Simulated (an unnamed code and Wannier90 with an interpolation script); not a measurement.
# Density of states of BaTiO₃: LDA and G₀W₀

BaTiO₃ in the tetragonal space group P4mm; a = 4.000 Å and c = 4.018 Å. LDA levels and G₀W₀ quasiparticle levels, both computed with the unnamed code and interpolated to a dense mesh through Wannier functions; each level is drawn as a Gaussian (σ = 0.21 eV), and only the bands next to the gap are shown, the empty ones as far up as the interpolation can be trusted.

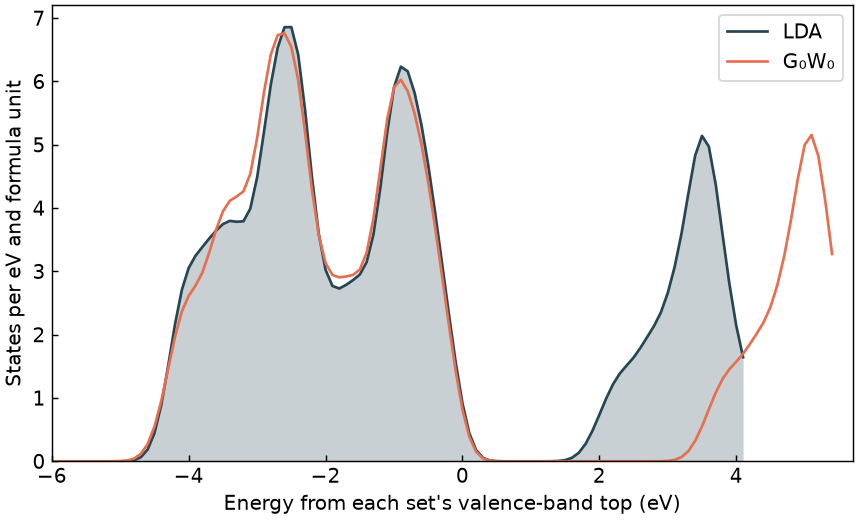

The quasiparticle correction widens the gap from 1.74 to 3.33 eV. The filled bands in the plot are 4.51 eV wide in LDA and 4.64 eV in G₀W₀. Basis and mesh are finite, so the G₀W₀ gap isn't fully converged. It also depends on the LDA levels that it starts from.

Wall times in the study that this comes from, which may hold more runs than are used here (LDA, BaTiO3, 5 atoms), on shared hosts:

| program | run | k-mesh | cutoff | empty bands | screening cutoff | frequencies | hardware | wall time |
| --- | --- | --- | --- | --- | --- | --- | --- | --- |
| unnamed code | G0W0 | 4×4×4 | 420 eV | 268 | 150 eV | contour deformation | 8 threads of Arm Neoverse V2 | 2.1 min |

Each time is that of one step. Some steps read the files of earlier runs, which need not all be listed here.
